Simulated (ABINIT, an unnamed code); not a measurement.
# A GW run on InSe (R3m) in ABINIT, with inputs changed

Aim: change inputs of a GW run on InSe (R3m) and see what moves.

Main program and level: ABINIT 10.8.3; LDA and many-body steps on it, plane waves.

**1. Set-up**

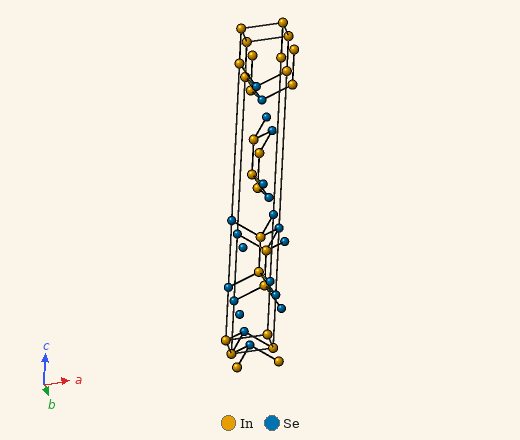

Start, viewed from a free direction; indium orange, selenium blue. 1×2×1 cells are drawn. This picture shows the conventional cell, with its axes. Bonds to atoms that aren't drawn are left out. Some periodic images of atoms are drawn too.

The cell and positions come from the Crystallography Open Database and are kept as given unless a step says otherwise.

**2. Screening, 4×4×4 mesh, 151 bands, screening to 114.3 eV**

This step: ABINIT 10.8.3; RPA screening on LDA, plane waves, norm-conserving pseudopotentials.

The RPA dielectric matrix is built and inverted for each q.

Contents of run.abi:

```
acell 3*1.0 Angstrom
rprim 
  2.000000000018 1.154700538390 8.316666666700
  -2.000000000018 1.154700538390 8.316666666700
  -0.000000000000 -2.309401076779 8.316666666700
ntypat 2
znucl 49 34
natom 4
typat 1 1 2 2
xred 
  0.000000000000 0.000000000000 0.000000000000
  0.112200000000 0.112200000000 0.112200000000
  0.615500000000 0.615500000000 0.615500000000
  0.830000000000 0.830000000000 0.830000000000
pp_dirpath "pseudos"
pseudos "In.upf, Se.upf"
ecut 48
ngkpt 4 4 4
nshiftk 1
shiftk 0 0 0
kptopt 1
chksymbreak 0
istwfk *1
occopt 1
irdwfk 1
optdriver 3
nband 151
ecuteps 4.2
inclvkb 2
awtr 1
symchi 1
indata_prefix "in"
outdata_prefix "out"
tmpdata_prefix "tmp"
gwmem 10
```

Started as:

```
$ OMP_NUM_THREADS=1 mpirun -n 16 abinit run.abi > log
```

The program printed:

```text
.Version 10.8.3 of ABINIT. v10.8.2 released Aug 2026.

 Symmetries : space group R3 m (#160); Bravais hR (rhombohedral)
[... echo of the input left out ...]
== DATASET  1 ==================================================================
-   mpi_nproc: 16, omp_nthreads: 1 (-1 if OMP is not activated)

--- !DatasetInfo
iteration_state: {dtset: 1, }
dimensions: {natom: 4, nkpt: 13, mband: 151, nsppol: 1, nspinor: 1, nspden: 1, mpw: 12415, }
cutoff_energies: {ecut:  48.0, pawecutdg:  -1.0, }
electrons: {nelect:   9.00000000E+01, charge:   0.00000000E+00, occopt:   1.00000000E+00, tsmear:   1.00000000E-02, }

 SCREENING: Calculation of the susceptibility and dielectric matrices

 Based on a program developped by R.W. Godby, V. Olevano, G. Onida, and L. Reining.
 Incorporated in ABINIT by V. Olevano, G.-M. Rignanese, and M. Torrent.
.Using double precision arithmetic ; gwpc =  8

[... cell and pseudopotentials left out ...]
--------------------------------------------------------------------------------

 ==== K-mesh for the wavefunctions ====
 Number of points in the irreducible wedge :    13
[... list of points left out ...]
 Together with  6 symmetry operations and time-reversal symmetry
 yields    64 points in the full Brillouin Zone.

 ==== Q-mesh for the screening function ====
 Number of points in the irreducible wedge :    13
[... list of points left out ...]
 Together with  6 symmetry operations and time-reversal symmetry
 yields    64 points in the full Brillouin Zone.

 setmesh: FFT mesh size selected  =    72x   72x   72
          total number of points  =       373248

 vcoul_init : cutoff-mode = AUXILIARY_FUNCTION
 q-points for optical limit:   1
     1)      0.000010    0.000020    0.000030

- screening: taking advantage of time-reversal symmetry
- Maximum band index for partially occupied states nbvw = 45
- Remaining bands to be divided among processors   nbcw = 106
- Number of bands treated by each node ~6

 Number of electrons calculated from density =   90.0000; Expected =   90.0000
 average of density, n =  0.115730
 r_s =    1.2730
 omega_plasma =   32.8155 [eV]

 calculating chi0 at frequencies [eV] :
  1    0.000000E+00    0.000000E+00
  2    0.000000E+00    3.281547E+01

--------------------------------------------------------------------------------
  q-point number  1        q = ( 0.000000, 0.000000, 0.000000) [r.l.u.]
--------------------------------------------------------------------------------
[... chi0 elements left out ...]
 For q-point:  0.000010 0.000020 0.000030
  dielectric constant = 105.6128
  dielectric constant without local fields = 116.3816

  Average fulfillment of the sum rule on Im[epsilon] for q-point    1 :     35.54  [%]
[... wings left out ...]
  q-point number  2        q = ( 0.250000, 0.000000, 0.000000) [r.l.u.]
--------------------------------------------------------------------------------
[... chi0 elements left out ...]
  Average fulfillment of the sum rule on Im[epsilon] for q-point    2 :     38.46  [%]

 [... 11 further q-points ...]
```

It took 27 min on 16 MPI ranks of Arm Neoverse V1, shared host; peak memory 6.9 GiB.

This step gave:

```
ε∞ with local fields, on this mesh, along the program's q direction : 105.6
the same without local fields                                       : 116.4
plasma frequency                                                    : 32.82 eV
plane waves in the screening matrix                                 : 321
```

Local fields lower ε∞ by 9 %. The value itself is an artefact of the mesh, where one narrow direct gap carries too much weight.

**3. Base**

The self-energy is evaluated for the states that the input lists, and the levels follow from it, in one-shot runs by the linearised quasiparticle equation.

This step: G0W0 on LDA, plane waves, norm-conserving pseudopotentials.

Changes to run.abi since step 2:

```diff
@@ -25,8 +25,17 @@
 irdwfk 1
-optdriver 3
+optdriver 4
 nband 151
+gwcalctyp 0
+ecutsigx 48
+symsigma 1
+nkptgw 2
+kptgw 
+  0.5000000000 0.5000000000 0.5000000000
+  0.0000000000 0.0000000000 0.0000000000
+bdgw 
+  43 47
+  44 47
 ecuteps 4.2
-inclvkb 2
-awtr 1
-symchi 1
+irdscr 1
+ppmodel 1
 indata_prefix "in"
@@ -34,2 +43,2 @@
 tmpdata_prefix "tmp"
-gwmem 10
+gwmem 00
```

The program printed:

```text
.Version 10.8.3 of ABINIT. v10.8.2 released Aug 2026.

 Symmetries : space group R3 m (#160); Bravais hR (rhombohedral)
[... echo of the input left out ...]
== DATASET  1 ==================================================================
-   mpi_nproc: 16, omp_nthreads: 1 (-1 if OMP is not activated)

--- !DatasetInfo
iteration_state: {dtset: 1, }
dimensions: {natom: 4, nkpt: 13, mband: 151, nsppol: 1, nspinor: 1, nspden: 1, mpw: 12415, }
cutoff_energies: {ecut:  48.0, pawecutdg:  -1.0, }
electrons: {nelect:   9.00000000E+01, charge:   0.00000000E+00, occopt:   1.00000000E+00, tsmear:   1.00000000E-02, }

 SIGMA: Calculation of the GW corrections

 Based on a program developped by R.W. Godby, V. Olevano, G. Onida, and L. Reining.
 Incorporated in ABINIT by V. Olevano, G.-M. Rignanese, and M. Torrent.
.Using double precision arithmetic ; gwpc =  8

[... cell and pseudopotentials left out ...]
--------------------------------------------------------------------------------

 ==== K-mesh for the wavefunctions ====
 Number of points in the irreducible wedge :    13
[... list of points left out ...]
 Together with  6 symmetry operations and time-reversal symmetry
 yields    64 points in the full Brillouin Zone.

 ==== Q-mesh for screening function ====
 Number of points in the irreducible wedge :    13
[... list of points left out ...]
 Together with  6 symmetry operations and time-reversal symmetry
 yields    64 points in the full Brillouin Zone.

 vcoul_init : cutoff-mode = AUXILIARY_FUNCTION
 q-points for optical limit:   1
     1)      0.000010    0.000020    0.000030
 setmesh: FFT mesh size selected  =   108x  108x  108
          total number of points  =      1259712

 Number of electrons calculated from density =   90.0000; Expected =   90.0000
 average of density, n =  0.115730
 r_s =    1.2730
 omega_plasma =   32.8155 [eV]

 === KS Band Gaps ===
  >>>> For spin  1
   Minimum direct gap =   0.1809 [eV], located at k-point      :   0.5000  0.5000  0.5000
   Fundamental gap    =   0.1809 [eV], Top of valence bands at :   0.5000  0.5000  0.5000
                                       Bottom of conduction at :   0.5000  0.5000  0.5000
 SIGMA fundamental parameters:
 PLASMON POLE MODEL  1
 number of plane-waves for SigmaX                12415
 number of plane-waves for SigmaC and W            321
 number of plane-waves for wavefunctions         12415
 number of bands                                   151
 number of independent spin polarizations            1
 number of spinorial components                      1
 number of k-points in IBZ                          13
 number of q-points in IBZ                          13
 number of symmetry operations                       6
 number of k-points in BZ                           64
 number of q-points in BZ                           64
 number of frequencies for dSigma/dE                 9
 frequency step for dSigma/dE [eV]                0.25
 number of omega for Sigma on real axis              0
 max omega for Sigma on real axis  [eV]           0.00
 zcut for avoiding poles [eV]                     0.10

 EPSILON^-1 parameters (SCR file):
 dimension of the eps^-1 matrix on file            321
 dimension of the eps^-1 matrix used               321
 number of plane-waves for wavefunctions         12415
 number of bands                                   151
 number of q-points in IBZ                          13
 number of frequencies                               2
 number of real frequencies                          1
 number of imag frequencies                          1

 matrix elements of self-energy operator (all in [eV])

 Perturbative Calculation

--- !SelfEnergy_ee
iteration_state: {dtset: 1, }
kpoint     : [   0.500,    0.500,    0.500, ]
spin       : 1
KS_gap     :    0.181
QP_gap     :    0.790
Delta_QP_KS:    0.609
data: !SigmaeeData |
     Band     E0 <VxcDFT>   SigX SigC(E0)      Z dSigC/dE  Sig(E)    E-E0       E
       43   3.565 -15.212 -17.429   2.233   0.782  -0.279 -15.199   0.013   3.578
       44   3.565 -15.212 -17.429   2.233   0.782  -0.279 -15.199   0.013   3.578
       45   4.702 -14.182 -15.128   1.045   0.789  -0.268 -14.105   0.077   4.780
       46   4.883 -13.370  -9.878  -2.634   0.801  -0.248 -12.683   0.687   5.570
       47   6.699 -12.181  -7.566  -3.755   0.803  -0.246 -11.490   0.691   7.390

--- !SelfEnergy_ee
iteration_state: {dtset: 1, }
kpoint     : [   0.000,    0.000,    0.000, ]
spin       : 1
KS_gap     :    2.851
QP_gap     :    3.653
Delta_QP_KS:    0.802
data: !SigmaeeData |
     Band     E0 <VxcDFT>   SigX SigC(E0)      Z dSigC/dE  Sig(E)    E-E0       E
       44   3.486 -15.060 -17.303   2.240   0.782  -0.280 -15.062  -0.002   3.484
       45   3.486 -15.060 -17.303   2.240   0.782  -0.280 -15.062  -0.002   3.484
       46   6.337 -14.108  -9.858  -3.239   0.792  -0.263 -13.308   0.800   7.137
       47   6.605 -12.170  -7.734  -3.635   0.805  -0.242 -11.525   0.645   7.250

== END DATASET(S) ==============================================================
================================================================================

 -outvars: echo values of variables after computation  --------
           etotal      0.0000000000E+00
            nband         151
             nkpt          13
          spgroup         160
 [... the other variables as echoed above ...]

 Calculation completed.
```

Elapsed: 40 s, on 16 MPI ranks; peak memory 11 GiB.

Numbers from this step:

```yaml
g0w0_gap_on_the_points_computed: 0.79 eV
starting_gap_on_the_mesh: 0.1810 eV
k_of_the_valence_top: 0.5, 0.5, 0.5
k_of_the_conduction_bottom: 0.5, 0.5, 0.5
z_at_the_valence_top: 0.789
z_at_the_conduction_bottom: 0.801
least_direct_g0w0_gap_on_the_computed_points: 0.79 eV
```

The gap on the mesh goes from 0.18 eV to 0.79 eV, a correction of +0.61 eV.

**4. Fewer bands in the self-energy**

Changes to run.abi since step 3:

```diff
@@ -26,3 +26,3 @@
 optdriver 4
-nband 151
+nband 51
 gwcalctyp 0
```

The program printed:

```text
.Version 10.8.3 of ABINIT. v10.8.2 released Aug 2026.

 Symmetries : space group R3 m (#160); Bravais hR (rhombohedral)
[... echo of the input left out ...]
== DATASET  1 ==================================================================
-   mpi_nproc: 16, omp_nthreads: 1 (-1 if OMP is not activated)

--- !DatasetInfo
iteration_state: {dtset: 1, }
dimensions: {natom: 4, nkpt: 13, mband: 51, nsppol: 1, nspinor: 1, nspden: 1, mpw: 12415, }
cutoff_energies: {ecut:  48.0, pawecutdg:  -1.0, }
electrons: {nelect:   9.00000000E+01, charge:   0.00000000E+00, occopt:   1.00000000E+00, tsmear:   1.00000000E-02, }

 SIGMA: Calculation of the GW corrections

 Based on a program developped by R.W. Godby, V. Olevano, G. Onida, and L. Reining.
 Incorporated in ABINIT by V. Olevano, G.-M. Rignanese, and M. Torrent.
.Using double precision arithmetic ; gwpc =  8

[... cell and pseudopotentials left out ...]
--------------------------------------------------------------------------------

 ==== K-mesh for the wavefunctions ====
 Number of points in the irreducible wedge :    13
[... list of points left out ...]
 Together with  6 symmetry operations and time-reversal symmetry
 yields    64 points in the full Brillouin Zone.

 ==== Q-mesh for screening function ====
 Number of points in the irreducible wedge :    13
[... list of points left out ...]
 Together with  6 symmetry operations and time-reversal symmetry
 yields    64 points in the full Brillouin Zone.

 vcoul_init : cutoff-mode = AUXILIARY_FUNCTION
 q-points for optical limit:   1
     1)      0.000010    0.000020    0.000030
 setmesh: FFT mesh size selected  =   108x  108x  108
          total number of points  =      1259712

 Number of electrons calculated from density =   90.0000; Expected =   90.0000
[...]
number of omega for Sigma on real axis              0
 max omega for Sigma on real axis  [eV]           0.00
 zcut for avoiding poles [eV]                     0.10

 EPSILON^-1 parameters (SCR file):
 dimension of the eps^-1 matrix on file            321
 dimension of the eps^-1 matrix used               321
 number of plane-waves for wavefunctions         12415
 number of bands                                   151
 number of q-points in IBZ                          13
 number of frequencies                               2
 number of real frequencies                          1
 number of imag frequencies                          1

 matrix elements of self-energy operator (all in [eV])

 Perturbative Calculation

--- !SelfEnergy_ee
iteration_state: {dtset: 1, }
kpoint     : [   0.500,    0.500,    0.500, ]
spin       : 1
KS_gap     :    0.181
QP_gap     :    0.705
Delta_QP_KS:    0.524
data: !SigmaeeData |
     Band     E0 <VxcDFT>   SigX SigC(E0)      Z dSigC/dE  Sig(E)    E-E0       E
       43   3.565 -15.212 -17.429   4.008   0.808  -0.238 -13.765   1.447   5.012
       44   3.565 -15.212 -17.429   4.008   0.808  -0.238 -13.765   1.447   5.012
       45   4.702 -14.182 -15.128   2.866   0.818  -0.223 -12.612   1.570   6.272
[...]
--- !SelfEnergy_ee
iteration_state: {dtset: 1, }
kpoint     : [   0.000,    0.000,    0.000, ]
spin       : 1
KS_gap     :    2.851
QP_gap     :    3.883
Delta_QP_KS:    1.032
data: !SigmaeeData |
     Band     E0 <VxcDFT>   SigX SigC(E0)      Z dSigC/dE  Sig(E)    E-E0       E
[...]
46   6.337 -14.108  -9.858  -1.271   0.825  -0.212 -11.650   2.458   8.795
       47   6.605 -12.170  -7.734  -1.640   0.843  -0.186  -9.812   2.358   8.963

== END DATASET(S) ==============================================================
================================================================================

 -outvars: echo values of variables after computation  --------
           etotal      0.0000000000E+00
            nband          51
             nkpt          13
          spgroup         160
 [... the other variables as echoed above ...]

 Calculation completed.
```

Elapsed: 33 s, on 16 MPI ranks; peak memory 11 GiB; 8.6 min of CPU time.

This step gave:

- G0W0 gap on the points computed: 0.7050 eV
- starting gap on the mesh: 0.1810 eV
- k of the valence top: 0.5, 0.5, 0.5
- k of the conduction bottom: 0.5, 0.5, 0.5
- Z at the valence top: 0.818
- Z at the conduction bottom: 0.829
- least direct G0W0 gap on the computed points: 0.7050 eV

(Part 1 of 2 ends here.)

[Paths, hosts, dates, memory and timing lines, banners, echoed tables and standing remarks are left out of the program output.]

[Logs are printed without paths, hosts, clocks, repeated set-up lines and the standing remarks that a program may print on its own settings, such as how far it seeks lower states.]

[Runs of the session that timed out or met a known fault of the program may be left out.]

[Hosts, paths, dates, database ids (printed as entryN), source tags and the programs' standing remarks are cut or masked in the printed files.]

[G0W0 gaps are taken among the corrected bands and points alone; a level outside them can change the order at an edge.]

[Where the unnamed code stands beside ABINIT at settings called matched, ABINIT's density can come from a denser mesh and the files from another edition; pairs whose starting gaps differed by over 0.03 eV were left out, so agreement reads better than it is.]
